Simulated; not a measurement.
# LiBr (Fm-3m): heat capacity C_V against temperature, fitted and tested on a withheld row

System: LiBr (Fm-3m), 1 Li and 1 Br in the cell. Cell as run: a = 3.755, b = 3.755, c = 3.755 Å, angles 60.0, 60.0, 60.0°, 2 atoms. From the study “LiBr (Fm-3m): phonons and vibrational spectra”.

Method: DFT LDA, scalar-relativistic, plane waves, PAW. Settings shared by all rows: cutoff 420 eV, 8×8×8 k-mesh, 4×4×4 q-mesh, fixed occupations. Without the field, the optical modes at Γ form one degenerate level at 196 cm⁻¹. With the macroscopic field of the longitudinal modes the top of the zone-centre spectrum lies at 347 cm⁻¹, against 196 cm⁻¹ without it. These are harmonic frequencies at zero temperature: anharmonic shifts, linewidths and thermal expansion are left out.

Harmonic thermodynamic functions per atom, from the density of states. Interpolated from a 4×4×4 q mesh.

The table, with one value held back:

```tsv
temperature (K)	heat capacity C_V (J/mol-atom/K)
0	0.00
50	8.12
100	15.97
200	21.77
300	23.41
400	24.05
500	?
600	24.54
700	24.64
800	24.71
900	24.76
1000	24.80
```

Q: Fit the rows given and predict the heat capacity C_V at temperature = 500 K.

**Law.** At high temperature the harmonic heat capacity approaches 3R as C_V = 3R (1 − Θ²/20T² + b/T⁴), a parabola in 1/T², with Θ the second-moment Debye temperature. Only rows above 0.85 × 3R are used. In symbols, C_V = c0 + c1 w + c2 w², w = 10⁴/T², with heat capacity C_V in J/mol-atom/K.

**Fit.** Least squares on 8 rows gives c0 = 24.9403, c1 = -14.6927 and c2 = 8.0519.

```tsv
temperature (K)	w	computed	fit	computed − fit
200	0.25	21.77	21.770	0.000
300	0.11111	23.41	23.407	0.003
400	0.0625	24.05	24.053	-0.003
600	0.027778	24.54	24.538	0.002
700	0.020408	24.64	24.644	-0.004
800	0.015625	24.71	24.713	-0.003
900	0.012346	24.76	24.760	0.000
1000	0.01	24.80	24.794	0.006
```

The intercept, 24.94, stands against 3R = 24.94 J/(mol K). From the linear term, Θ = √(−20 × 10⁴ c1 / c0) = 343 K.

**Prediction.** At temperature = 500 K, w = 0.04, so the law predicts 24.365 J/mol-atom/K. The computed value is 24.37 J/mol-atom/K, within one unit of its last digit of the prediction. The row lies between fitted rows, so this is an interpolation. The miss is of the size of the rounding of the printed values.

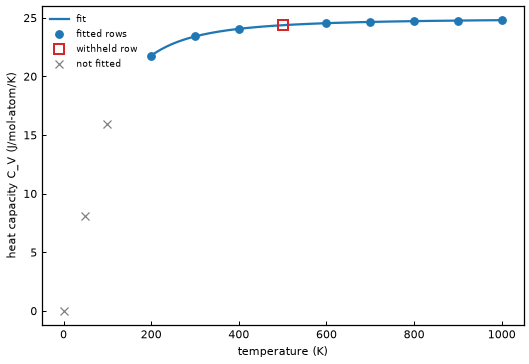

The rows, the fitted law and the withheld row.

Run time: 2.6 min on 4 threads of Arm Neoverse N1, overloaded host (DFPT phonons, LDA, LiBr, 2 atoms, k-mesh 8×8×8, cutoff 420 eV, q-mesh 4×4×4).

[Logs are printed without paths, hosts, clocks, repeated set-up lines and the standing remarks that a program may print on its own settings, such as how far it seeks lower states.]

[Hosts, paths, dates, database ids (printed as entryN), source tags and the programs' standing remarks are cut or masked in the printed files.]
